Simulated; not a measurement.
# Structure of LaMnO₃

LaMnO₃ (space group R3̄c, No. 167), with a = 5.657 Å and c = 13.586 Å. The picture shows the structure after relaxing cell and atoms with RPBE.

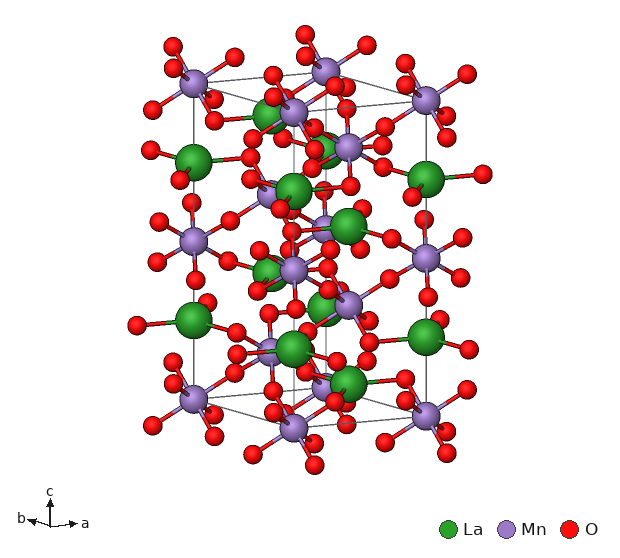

Thin lines mark the conventional cell. Atoms beyond the cell are drawn where they complete the neighbours of those inside.

Each La has three O neighbours, 2.43 Å away, in a flat triangle. Each Mn has six O neighbours, 2.03 Å away, at the corners of an octahedron. The MnO₆ octahedra share corners with one another. Each O is bound to one La and two Mn. Taken together, the bonds run through the whole crystal in three dimensions.

With 6 formula units in a cell of 376.5 Å³ the density is 6.40 g/cm³.

The run (cell relaxation, RPBE, spin-polarised, LaMnO3, 10 atoms, k-mesh 9×9×9, cutoff 420 eV) took 2.9 min on 8 threads of Arm Neoverse V1, shared host.
